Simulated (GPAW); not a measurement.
ZrCl (P-3m1), Cl K edge of atom 3, with 3 Zr at 2.64 Å (pyramidal, site symmetry 3m). Method: GPAW, LDA, excited-electron core hole (neutral cell), 16-atom cell with 6.7 Å between holes, 4×4×2 k points, dipole transitions, Gaussian full width 0.9 eV up to 4 eV, rising linearly to 3.5 eV at 25 eV.

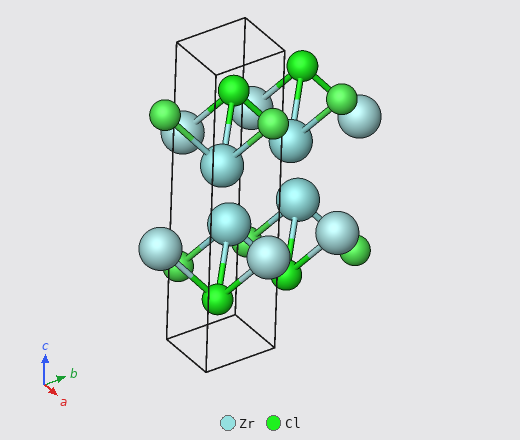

The structure (zirconium light teal, chlorine green). 1×2×1 cells are drawn. Some periodic images of atoms are drawn too.

```
Zr Cl
1.0
     3.34721    0.00000    0.00000
    -1.67361    2.89877    0.00000
     0.00000    0.00000    9.56815
Zr Cl
2 2
Direct
  0.33333 0.66667 0.36887
  0.66667 0.33333 0.63113
  0.33333 0.66667 0.81905
  0.66667 0.33333 0.18095
```

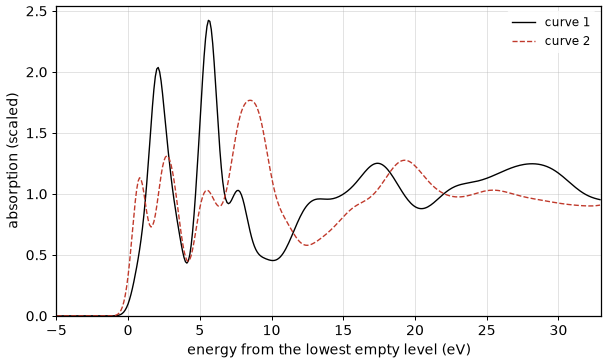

Energy from the lowest empty level; a common scale on which the isotropic spectrum has a mean of 1 over the first 20 eV.

**Question.** The curves are for the electric vector along different Cartesian axes of the cell as given, averaged over the symmetry-equivalent atoms. Which is which?

Curve 1: along z (c), main maxima 2.1 eV (2.04), 5.6 eV (2.42) and 17.4 eV (1.25). Curve 2: along x (⊥ c) (the other in-plane axis gives the same curve within 3 %), main maxima 0.8 eV (1.13), 2.7 eV (1.31), 8.5 eV (1.77) and 19.3 eV (1.28). A K edge sees empty p states; the first features are Cl p mixed into the empty d states of the Zr neighbours, and the broad ones above probably into the cations' higher empty bands. Each direction probes the empty orbitals that point along it. The unit cell's mesh shows no gap over 0.35 eV. That is right for a metallic compound; for a small-gap or correlated insulator it would be the fault of the functional or of the assumed magnetic order, and the hole would be screened too well. The mesh is coarse (0.33 Å⁻¹ between points), so small maxima may be mesh ripples.

Wall times of the underlying runs (GPAW, LDA, ZrCl, cutoff 430 eV), all on 4 MPI ranks of Intel Xeon 6975P-C (Granite Rapids), shared host:

| run | atoms | k-mesh | spectrum's k-mesh | empty bands | core hole | wall time |
| --- | --- | --- | --- | --- | --- | --- |
| SCF | 4 | 9×9×3 | – | – | – | 38 s |
| core-level spectrum | 16 | 3×3×2 | 4×4×2 | 263 | XCH | 7.4 min |

[Banner, clock and machine lines of the logs are left out without a mark of their own.]

[Logs are printed without paths, hosts, clocks, repeated set-up lines and the standing remarks that a program may print on its own settings, such as how far it seeks lower states.]

[Hosts, paths, dates, database ids (printed as entryN), source tags and the programs' standing remarks are cut or masked in the printed files.]

[Lists of maxima count a maximum above −3 eV only where it reaches 4 % of the highest in the window and stands out from its surroundings by 2 % of it (1.5 % where it reaches 55 %); shoulders and weaker maxima are passed over, and of the rest the first, up to two pre-edge ones and the few strongest are named.]
